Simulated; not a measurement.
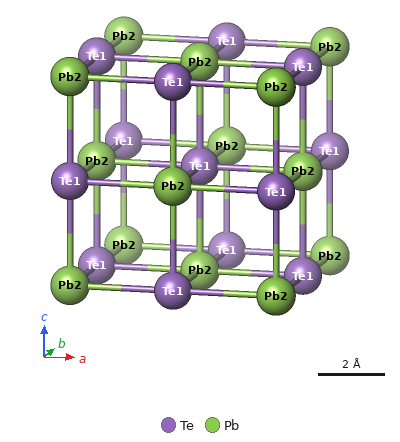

Fig. 1: The structure (ball-and-stick view of the cell 4 times as large as that of the calculation, set on its symmetry axes, seen slightly off an axis; atoms are numbered from 1 in the order of the input). Near neighbours in the crystal (not all of them lie inside the picture): Te has 6 Pb at 3.24 Å; Pb has 6 Te at 3.24 Å.

## PbTe: a changed input and its effect

System: PbTe (Fm-3m, 2 atoms in the cell).
Method of run 1: DFT, LDA, all-electron LAPW, scalar-relativistic; levels at fixed fractional wave vectors of a strained or displaced cell, no spin polarisation.

The structure derives from an entry of the Crystallography Open Database. Text and figures count atoms from 1; the logs count them from 0 in places.

**The input, run 1**
```yaml
crystal:
  lattice:
    - [3.24009366548, 3.24009366548, 0.0]
    - [-3.24009366548, 3.24009366548, 0.0]
    - [0.0, 3.24009366548, 3.24009366548]
  atoms:
    - { symbol: Te, position: [0.5, 0.5, 0.0] }
    - { symbol: Pb, position: [0.0, 0.0, 0.0] }
kpoints:
  mp_grid: { grid: [6, 6, 6] }
scf:
  occupations: { method: fixed }
  convergence: { dr2_threshold: 1.0e-10 }
hamiltonian:
  xc: lda
  pseudopotentials: { kind: all_electron, lapw: { basis_error: 0.0005 } }
output:
  forces: true
  stress: true
  eigenstates:
    kpoints:
      - [0.0, 0.0, 0.0]
      - [0.5, 0.0, 0.0]
      - [0.0, 0.5, 0.5]
      - [0.0, -0.5, 0.0]
      - [0.5, 0.0, 0.5]
      - [-0.5, -0.5, -0.5]
      - [-0.5, 0.5, 0.0]
      - [0.0, 0.0, -0.5]
  eigenvalues: true
```

Command:
```bash
dft run input.yaml --threads 1 --pin off --max-ram 3072MiB --backend cpu --events-out ev --progress --plain --runs-dir out
```

Hardware: 1 thread of Intel Xeon (Sapphire Rapids), 64 GiB of memory available, shared host.

**Output, shortened to warnings, some set-up lines, iterations and results (run 1)**
```
Basis set: ecut = 192.50542618205293 eV, 411 PW (Γ), exchange–correlation at level 2
Symmetry: 48 space group operations
k-points: 16 of 216
Initial density: superposition of atomic densities (chi_scale 0.1, normalization cell, long waves kept (reshape's long-wave potential 0.00 eV rms))
[...]
SCF iter   1: F=—  HF=-752495.366404 eV  |F-HF|=—  |Δ(HF+E_count)|=         —  Δρ=1.48e-2  dr2=3.80e-1  ethr=6.33e-4  ⟨swp⟩=2.5  Hψ=3572  notcnv=0
SCF iter   2: F=—  HF=-752495.249920 eV  |F-HF|=—  |Δ(HF+E_count)|=   1.16e-1  Δρ=3.58e-3  dr2=8.27e-3  ethr=1.38e-5  ⟨swp⟩=2.4  Hψ=3102  notcnv=0
SCF iter   3: F=—  HF=-752495.236161 eV  |F-HF|=—  |Δ(HF+E_count)|=   1.38e-2  Δρ=2.24e-3  dr2=5.21e-3  ethr=1.38e-5  ⟨swp⟩=3.0  Hψ=1889  notcnv=0
SCF iter   4: F=—  HF=-752495.235591 eV  |F-HF|=—  |Δ(HF+E_count)|=   5.69e-4  Δρ=6.37e-4  dr2=3.48e-4  ethr=8.69e-6  ⟨swp⟩=2.0  Hψ=1808  notcnv=0
SCF iter   5: F=—  HF=-752495.235543 eV  |F-HF|=—  |Δ(HF+E_count)|=   4.84e-5  Δρ=8.27e-5  dr2=4.12e-6  ethr=5.79e-7  ⟨swp⟩=2.0  Hψ=1808  notcnv=0
SCF iter   6: F=—  HF=-752495.235543 eV  |F-HF|=—  |Δ(HF+E_count)|=   1.98e-7  Δρ=1.27e-5  dr2=1.13e-7  ethr=6.87e-9  ⟨swp⟩=2.9  Hψ=1831  notcnv=0
SCF iter   7: F=—  HF=-752495.235543 eV  |F-HF|=—  |Δ(HF+E_count)|=   3.61e-8  Δρ=2.09e-6  dr2=3.63e-9  ethr=1.89e-10  ⟨swp⟩=3.0  Hψ=1886  notcnv=0
SCF iter   8: F=—  HF=-752495.235543 eV  |F-HF|=—  |Δ(HF+E_count)|=  9.31e-10  Δρ=4.53e-7  dr2=1.02e-10  ethr=6.05e-12  ⟨swp⟩=3.0  Hψ=1881  notcnv=0
SCF iter   9: F=-752495.235543 eV  HF=-752495.235543 eV  |F-HF|=4.66e-10  |Δ(HF+E_count)|=   1.28e-9  Δρ=4.42e-8  dr2=9.44e-13  ethr=3.69e-12 (applied; sched 1.00e-12)  …
SCF 1 converged in 9 iterations: F = -752495.235543 eV  dr2 = 9.44e-13
NSCF: frozen V_eff on 8 k-points
SCF converged after 9 iterations
Free energy (F): -752495.235543 eV
Harris-Foulkes:  -752495.235543 eV  (|F-HF|=4.66e-10)
Internal energy: -752495.235543 eV  (E = F + TS)
E sigma→0 (E₀):  -752495.235543 eV
Fermi energy:    11.302169 eV
--- Per-component energies (eV) ---
  E_band       = -3427.987237
  E_kinetic    = 849474.349517
  E_xc         = -14910.304315
  E_electrostatic = -1587059.280745  (all electrons and nuclei)
  E_smearing   = -0.000000  (= −TS)
  E_closure    = 0.000000  (closes the sum)
  E_atoms      = -752486.486232  (free atoms, spherical and without spin; not in F)
  Σ components = -752495.235543   (vs F -752495.235543, Δ=0.00e0)
  Basis errors (estimates in eV, not in F): energy 1.6e-4 per atom: plane waves 1.6e-4 (8.3e-5 summed), levels above the bands 0.0e0, relativity 4.2e-9, radial functions 8.2e-6, core shells 7.1e-9; eigenvalues (radial functions only) 1.2e-6; not estimated: angular momenta, meshes, grids; target …
--- Forces (eV/Å), atoms counted from 1 ---
  atom   1  Te    -0.00000000    -0.00000000     0.00000000
  atom   2  Pb     0.00000000     0.00000000     0.00000000
  max |Σ_I F_I| component: 5.26e-31 eV/Å
--- Stress (GPa, compression-positive) ---
       -2.029767       0.000000       0.000000
        0.000000      -2.029767       0.000000
        0.000000       0.000000      -2.029767
  P = ⅓ Tr σ = -2.0298 GPa (-20.298 kbar)
```

For run 2 the input was changed thus:
```diff
-    - [3.24009366548, 3.24009366548, 0.0]
-    - [-3.24009366548, 3.24009366548, 0.0]
-    - [0.0, 3.24009366548, 3.24009366548]
+    - [3.15108225843, 3.15108225843, 0.0]
+    - [-3.15108225843, 3.15108225843, 0.0]
+    - [0.0, 3.15108225843, 3.15108225843]
```

Predict how the results change.

With the same functional and potentials, run 2 lies 2.9 meV per atom lower. The gap on the mesh goes from 0.66 to 0.48 eV. The pressure goes from −2.03 to 2.01 GPa. The volume per atom goes from 34.02 to 31.29 Å³. The cell is scaled evenly with the atoms at fixed fractional positions, so −ΔP/Δ ln V estimates the bulk modulus midway between the two volumes: about 48 GPa. The number of SCF iterations is the same.

**Output, shortened to warnings, some set-up lines, iterations and results (run 2)**
```
Basis set: ecut = 207.09347295273557 eV, 411 PW (Γ), exchange–correlation at level 2
Symmetry: 48 space group operations
k-points: 16 of 216
Initial density: superposition of atomic densities (chi_scale 0.1, normalization cell, long waves kept (reshape's long-wave potential 0.00 eV rms))
[...]
SCF iter   1: F=—  HF=-752495.341634 eV  |F-HF|=—  |Δ(HF+E_count)|=         —  Δρ=1.43e-2  dr2=2.95e-1  ethr=4.93e-4  ⟨swp⟩=2.6  Hψ=3585  notcnv=0
SCF iter   2: F=—  HF=-752495.249971 eV  |F-HF|=—  |Δ(HF+E_count)|=   9.17e-2  Δρ=3.51e-3  dr2=6.02e-3  ethr=1.00e-5  ⟨swp⟩=2.6  Hψ=3108  notcnv=0
SCF iter   3: F=—  HF=-752495.241791 eV  |F-HF|=—  |Δ(HF+E_count)|=   8.18e-3  Δρ=2.20e-3  dr2=4.20e-3  ethr=1.00e-5  ⟨swp⟩=3.0  Hψ=1858  notcnv=0
SCF iter   4: F=—  HF=-752495.241360 eV  |F-HF|=—  |Δ(HF+E_count)|=   4.31e-4  Δρ=8.07e-4  dr2=5.59e-4  ethr=7.01e-6  ⟨swp⟩=2.0  Hψ=1808  notcnv=0
SCF iter   5: F=—  HF=-752495.241247 eV  |F-HF|=—  |Δ(HF+E_count)|=   1.13e-4  Δρ=1.37e-4  dr2=1.34e-5  ethr=9.32e-7  ⟨swp⟩=2.0  Hψ=1808  notcnv=0
SCF iter   6: F=—  HF=-752495.241246 eV  |F-HF|=—  |Δ(HF+E_count)|=   1.48e-6  Δρ=1.77e-5  dr2=1.97e-7  ethr=2.23e-8  ⟨swp⟩=2.0  Hψ=1808  notcnv=0
SCF iter   7: F=—  HF=-752495.241246 eV  |F-HF|=—  |Δ(HF+E_count)|=   5.17e-8  Δρ=2.39e-6  dr2=3.47e-9  ethr=3.28e-10  ⟨swp⟩=2.9  Hψ=1839  notcnv=0
SCF iter   8: F=—  HF=-752495.241246 eV  |F-HF|=—  |Δ(HF+E_count)|=   2.56e-9  Δρ=4.53e-7  dr2=8.05e-11  ethr=5.79e-12  ⟨swp⟩=3.0  Hψ=1901  notcnv=0
SCF iter   9: F=-752495.241246 eV  HF=-752495.241246 eV  |F-HF|=0.00e0  |Δ(HF+E_count)|=  4.66e-10  Δρ=2.86e-8  dr2=3.46e-13  ethr=3.65e-12 (applied; sched 1.00e-12)  …
SCF 1 converged in 9 iterations: F = -752495.241246 eV  dr2 = 3.46e-13
NSCF: frozen V_eff on 8 k-points
SCF converged after 9 iterations
Free energy (F): -752495.241246 eV
Harris-Foulkes:  -752495.241246 eV  (|F-HF|=0.00e0)
Internal energy: -752495.241246 eV  (E = F + TS)
E sigma→0 (E₀):  -752495.241246 eV
Fermi energy:    12.977565 eV
--- Per-component energies (eV) ---
  E_band       = -3342.794790
  E_kinetic    = 849479.391575
  E_xc         = -14911.665620
  E_electrostatic = -1587062.967201  (all electrons and nuclei)
  E_smearing   = -0.000000  (= −TS)
  E_closure    = 0.000000  (closes the sum)
  E_atoms      = -752486.486232  (free atoms, spherical and without spin; not in F)
  Σ components = -752495.241246   (vs F -752495.241246, Δ=0.00e0)
  Basis errors (estimates in eV, not in F): energy 1.6e-4 per atom: plane waves 1.6e-4 (8.4e-5 summed), levels above the bands 0.0e0, relativity 4.2e-9, radial functions 6.4e-6, core shells 1.9e-8; eigenvalues (radial functions only) 1.1e-6; not estimated: angular momenta, meshes, grids; target …
--- Forces (eV/Å), atoms counted from 1 ---
  atom   1  Te     0.00000000     0.00000000     0.00000000
  atom   2  Pb     0.00000000     0.00000000     0.00000000
  max |Σ_I F_I| component: 1.58e-30 eV/Å
--- Stress (GPa, compression-positive) ---
        2.012197       0.000000      -0.000000
        0.000000       2.012197       0.000000
       -0.000000       0.000000       2.012197
  P = ⅓ Tr σ = 2.0122 GPa (20.122 kbar)
```

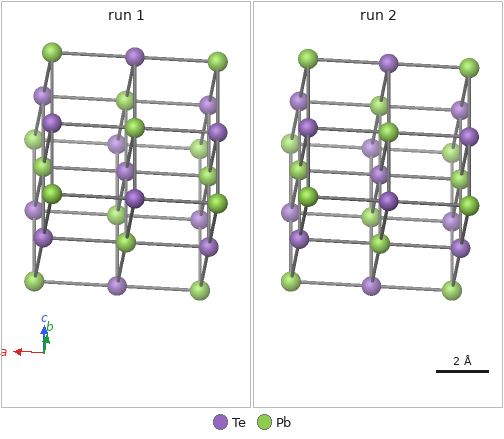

Fig. 2: The two input geometries at one scale (ball-and-stick view of the cell 4 times as large as that of the calculation, set on its symmetry axes, seen at an oblique angle). The atoms keep their places relative to the cell (all moves are under 0.005 Å). The volume changes by −8.0 %, with a = b = c 6.480 → 6.302 Å (−2.7 %). Among the contacts that change: Pb–Te 3.240 → 3.151 Å.

**The two runs side by side**

```csv
quantity,run 1,run 2
outcome,converged,converged
free energy per atom (eV),−376247.6178,−376247.6206
gap on the mesh (eV),0.66,0.48
pressure (GPa),−2.03,2.01
volume per atom (Å³),34.02,31.29
largest force (eV/Å),0.000,0.000
SCF iterations,9,9
irreducible k-points,16,16
plane waves at Γ,411,411
wall time (shared host),6.8 s,7 s
```

For both runs: Spin–orbit coupling is left out, which matters for Pb.
